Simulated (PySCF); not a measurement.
**SiH3F (SMILES [H][Si]([H])([H])F) at M06-2X/STO-6G**

What is the vertical singlet–triplet gap of SiH3F at M06-2X/STO-6G? 

Program for the calculation: PySCF 2.14.0.

10 further runs of the same task are left out: 1 that didn't finish, 9 set aside as unsound or not needed.

**1. The system as given**

SiH3F: 5 atoms, total charge 0, spin state singlet. As SMILES, `[H][Si]([H])([H])F`. The shape is that of a GFN2-xTB optimisation.

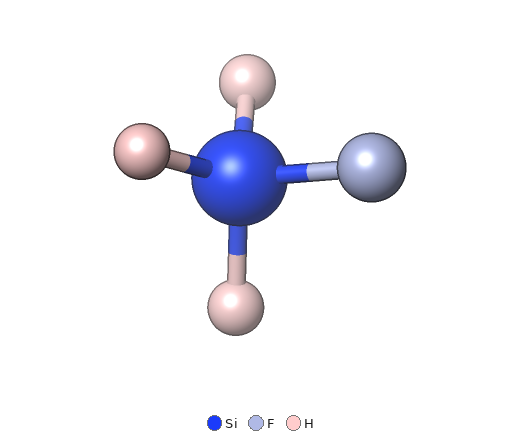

Viewed from a chosen angle; silicon blue, fluorine light blue, hydrogen pink.

**2. A single-point energy at M06-2X/STO-6G**

job.py reads:

```python
from pyscf import gto, dft

mol = gto.M(
    atom='''
Si    -0.000700     0.001210    -0.093590
F      0.010860    -0.019140     1.511980
H      1.400270     0.011030    -0.482220
H     -0.709280     1.218920    -0.453380
H     -0.701150    -1.212020    -0.482790
''',
    basis='sto-6g',
    max_memory=1860,
    verbose=4,
)

myscf = dft.RKS(mol)
myscf.xc = 'm06-2x'
myscf.grids.level = 5
myscf.conv_tol = 1e-10
myscf.kernel()
if not myscf.converged:
    myscf = myscf.newton().run(myscf.mo_coeff, myscf.mo_occ)

etot = myscf.e_tot
print('Final energy', etot)
```

Command:

```bash
$ OMP_NUM_THREADS=1 python job.py
```

Log:

```text
PySCF version 2.14.0

[INPUT] num. atoms = 5
[INPUT] num. electrons = 26
[INPUT] charge = 0
[INPUT] spin (= nelec alpha-beta = 2S) = 0
[INPUT] symmetry False subgroup None
[INPUT] Mole.unit = angstrom
[INPUT] Symbol           X                Y                Z      unit          X                Y                Z       unit  Magmom
[INPUT]  1 Si    -0.000700000000   0.001210000000  -0.093590000000 AA   -0.001322808287   0.002286568611  -0.176859467998 Bohr   0.0
[INPUT]  2 F      0.010860000000  -0.019140000000   1.511980000000 AA    0.020522425713  -0.036169358024   2.857228105820 Bohr   0.0
[INPUT]  3 H      1.400270000000   0.011030000000  -0.482220000000 AA    2.646126800445   0.020843679154  -0.911263731788 Bohr   0.0
[INPUT]  4 H     -0.709280000000   1.218920000000  -0.453380000000 AA   -1.340344945632   2.303424967755  -0.856764030355 Bohr   0.0
[INPUT]  5 H     -0.701150000000  -1.212020000000  -0.482790000000 AA   -1.324981472239  -2.290385857495  -0.912340875679 Bohr   0.0

nuclear repulsion = 63.339569047753
number of shells = 11
number of NR pGTOs = 102
number of NR cGTOs = 17
basis = sto-6g
ecp = {}

******** <class 'pyscf.dft.rks.RKS'> ********
method = RKS
initial guess = minao
damping factor = 0
level_shift factor = 0
DIIS = <class 'pyscf.scf.diis.CDIIS'>
diis_start_cycle = 1
diis_space = 8
diis_damp = 0
SCF conv_tol = 1e-10
SCF conv_tol_grad = None
SCF max_cycles = 50
direct_scf = True
direct_scf_tol = 1e-13
XC library pyscf.dft.libxc version 7.0.0
    S. Lehtola, C. Steigemann, M. J.T. Oliveira, and M. A.L. Marques.,  SoftwareX 7, 1–5 (2018)
XC functionals = m06-2x
    Y. Zhao and D. G. Truhlar.,  Theor. Chem. Acc. 120, 215 (2008)
    Y. Zhao and D. G. Truhlar.,  Theor. Chem. Acc. 120, 215 (2008)
radial grids:
    Treutler-Ahlrichs [JCP 102, 346 (1995); DOI:10.1063/1.469408] (M4) radial grids

becke partition: Becke, JCP 88, 2547 (1988); DOI:10.1063/1.454033
pruning grids: <function nwchem_prune>
grids dens level: 5
symmetrized grids: False
atomic radii adjust function: <function treutler_atomic_radii_adjust>
small_rho_cutoff = 0
Set gradient conv threshold to 1e-05
Initial guess from minao.
tot grids = 158056
init E= -389.283739538056
  HOMO = -0.370896942811015  LUMO = 0.196120638248514  gap/eV = 15.42933
cycle= 1 E= -389.431025089183  delta_E= -0.147  |g|= 0.356  |ddm|= 2.23
  HOMO = -0.129122209286017  LUMO = 0.276949797348419  gap/eV = 11.04978
cycle= 2 E= -389.475381772722  delta_E= -0.0444  |g|= 0.25  |ddm|= 1.11
  HOMO = -0.261937807090306  LUMO = 0.313193469879627  gap/eV = 15.65012
cycle= 3 E= -389.497895357244  delta_E= -0.0225  |g|= 0.0124  |ddm|= 0.413
  HOMO = -0.267116723702453  LUMO = 0.316995981392909  gap/eV = 15.89452
cycle= 4 E= -389.498013228831  delta_E= -0.000118  |g|= 0.00277  |ddm|= 0.0401
  HOMO = -0.268062254076334  LUMO = 0.316359304378982  gap/eV = 15.90292
cycle= 5 E= -389.498017418869  delta_E= -4.19e-06  |g|= 0.000344  |ddm|= 0.00734
  HOMO = -0.267642445853642  LUMO = 0.316362288770546  gap/eV = 15.89158
cycle= 6 E= -389.498017482509  delta_E= -6.36e-08  |g|= 1.9e-05  |ddm|= 0.00086
  HOMO = -0.26766811627536  LUMO = 0.316367363706625  gap/eV = 15.89241
cycle= 7 E= -389.49801748275  delta_E= -2.41e-10  |g|= 1.76e-06  |ddm|= 5.46e-05
  HOMO = -0.267669622043022  LUMO = 0.31636755080333  gap/eV = 15.89246
cycle= 8 E= -389.498017482752  delta_E= -1.82e-12  |g|= 8.71e-08  |ddm|= 3.78e-06
  HOMO = -0.26766967514058  LUMO = 0.316367541824059  gap/eV = 15.89246
Extra cycle  E= -389.498017482751  delta_E= 6.25e-13  |g|= 4.16e-08  |ddm|= 2.03e-07
converged SCF energy = -389.498017482751
Final energy -389.49801748275104
```

It took 3.9 s on 1 thread of Arm Neoverse V1, shared host; peak memory 0.2 GiB.

**3. The triplet, same level**

run.py reads:

```python
from pyscf import gto, dft

molecule = gto.M(
    atom='''
Si  -0.000700   0.001210  -0.093590
F    0.010860  -0.019140   1.511980
H    1.400270   0.011030  -0.482220
H   -0.709280   1.218920  -0.453380
H   -0.701150  -1.212020  -0.482790
''',
    max_memory=1860,
    basis='sto-6g',
    verbose=3,
    spin=2,
)

calc0 = dft.UKS(molecule)
calc0.xc = 'm06-2x'
calc0.conv_tol = 1e-10
calc0.grids.level = 5
calc0.kernel()
if not calc0.converged:
    calc0 = calc0.newton().run(calc0.mo_coeff, calc0.mo_occ)

energy = calc0.e_tot
print('E(%s) = %.9f' % ('M06-2X', energy))
```

Command:

```bash
$ OMP_NUM_THREADS=1 python run.py
```

Log:

```text
WARN: HOMO 0.196120638248517 >= LUMO -0.370896942811014

WARN: HOMO 0.211200272928048 >= LUMO 0.0783688701426942

WARN: HOMO 0.203957255117822 >= LUMO -0.0638824811927063

WARN: HOMO 0.154031503562538 >= LUMO -0.0705946987332597

WARN: HOMO 0.12782847899836 >= LUMO -0.0726733413733751

WARN: HOMO 0.119764123915034 >= LUMO -0.0656769792442619

WARN: HOMO 0.118730674856385 >= LUMO -0.0657090070472854

WARN: HOMO 0.118910078433799 >= LUMO -0.0654180159896536

WARN: HOMO 0.118679857286162 >= LUMO -0.0653146902473046

WARN: HOMO 0.118697867353487 >= LUMO -0.0653715864299595

WARN: HOMO 0.118729350752619 >= LUMO -0.0653820152331407

WARN: HOMO 0.118703971899605 >= LUMO -0.0653567916267542

WARN: HOMO 0.118706138020488 >= LUMO -0.0653633832027195

WARN: HOMO 0.118708199378912 >= LUMO -0.0653622404364862

WARN: HOMO 0.118709065677462 >= LUMO -0.065360281826093

WARN: HOMO 0.118708523084524 >= LUMO -0.0653406999559274

WARN: HOMO 0.11870213436024 >= LUMO -0.0648473526180298

WARN: HOMO 0.118700004507809 >= LUMO -0.0650365697572142

WARN: HOMO 0.11867298075774 >= LUMO -0.0593839053894875

WARN: HOMO 0.118674820381552 >= LUMO -0.0594369063383297

WARN: HOMO 0.118674605756011 >= LUMO -0.0596074640454285

WARN: HOMO 0.118676511268975 >= LUMO -0.0610613918796638

WARN: HOMO 0.118676995755003 >= LUMO -0.0612495528690565

WARN: HOMO 0.118688612884398 >= LUMO -0.0654347499595557

WARN: HOMO 0.118693330039944 >= LUMO -0.0647094993326397

WARN: HOMO 0.118695216180907 >= LUMO -0.065207697029292

WARN: HOMO 0.118695673062882 >= LUMO -0.0652720731275407

WARN: HOMO 0.118695956292218 >= LUMO -0.0652732126209776

WARN: HOMO 0.1186960319561 >= LUMO -0.0652722403942029

converged SCF energy = -389.102449901697  <S^2> = 2.0016976  2S+1 = 3.0011315
E(M06-2X) = -389.102449902
```

Wall time 15 s (1 thread of Arm Neoverse V1, shared host); peak memory 0.21 GiB.

**4. What came out**

Level: M06-2X/STO-6G.

| quantity | value |
| --- | --- |
| singlet: total energy | -389.49802 Eh |
| singlet: dipole moment | 1.06 D |
| singlet: HOMO energy | -7.28 eV |
| singlet: LUMO energy | 8.61 eV |
| singlet: HOMO–LUMO gap | 15.89 eV |
| triplet: total energy | -389.10245 Eh |
| triplet: dipole moment | 1.55 D |
| triplet: ⟨S²⟩ | 2.002 |
| vertical energy of the triplet above the singlet | 10.764 eV |

At this shape the triplet lies 10.76 eV (1039 kJ/mol) above the singlet. In a minimal basis such a difference can be off by several eV, whatever the method. Mulliken charges (singlet) run from -0.28 on F2 to +0.70 on Si1; they depend strongly on the basis. Mulliken charges (triplet) run from -0.15 on H5 to +0.30 on Si1; they depend strongly on the basis.
